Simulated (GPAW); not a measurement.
# Bands of AlGaAs₂ along high-symmetry lines

AlGaAs₂ (space group R3m, No. 160), a = 4.011 Å and c = 19.638 Å. These bands were computed with LDA in GPAW (a plane-wave cutoff of 450 eV). Dots are the computed points. Zero is the top of the valence band.

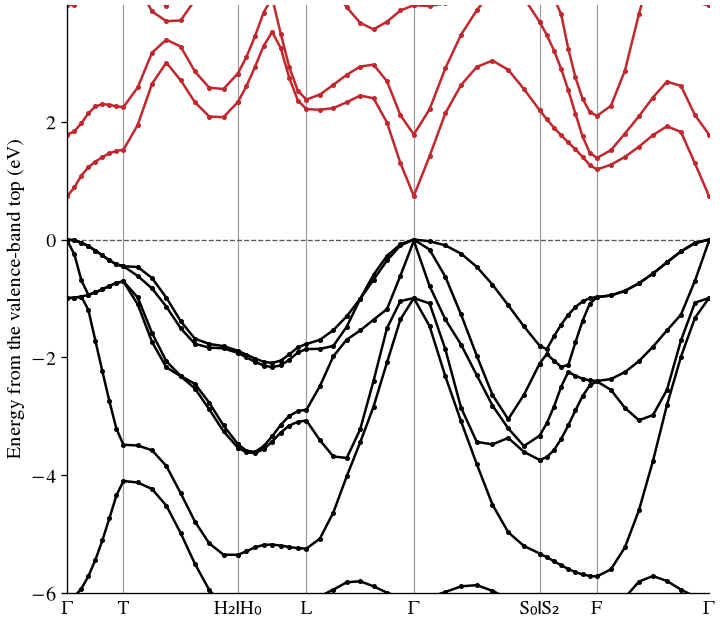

Both band edges lie at Γ on this path. The gap is 0.74 eV and direct on this path, to within 0.01 eV. LDA as a rule gives too small a gap, so the measured one is probably larger. Spin–orbit coupling isn't included. Whether AlGaAs₂ takes this structure at room conditions isn't tested here.

| point | highest filled (eV) | lowest empty (eV) | difference (eV) |
| --- | --- | --- | --- |
| Γ | 0.00 | 0.74 | 0.74 |
| T | −0.45 | 1.52 | 1.97 |
| H₂ | −1.89 | 2.33 | 4.22 |
| H₀ | −1.89 | 2.33 | 4.22 |
| L | −1.77 | 2.21 | 3.99 |
| S₀ | −1.80 | 2.19 | 4.00 |
| S₂ | −1.80 | 2.19 | 4.00 |
| F | −0.98 | 1.19 | 2.16 |

Measured cost of this study's runs, whether or not they are used above (GPAW, LDA, AlGaAs2, 4 atoms, cutoff 450 eV), all on 4 MPI ranks of Arm Neoverse V1, shared host:

| run | k-mesh | wall time |
| --- | --- | --- |
| SCF | 8×8×8 | 29 s |
| bands | – | 20 s |

Each time is that of one step. Some steps read the files of earlier runs, which need not all be listed here.
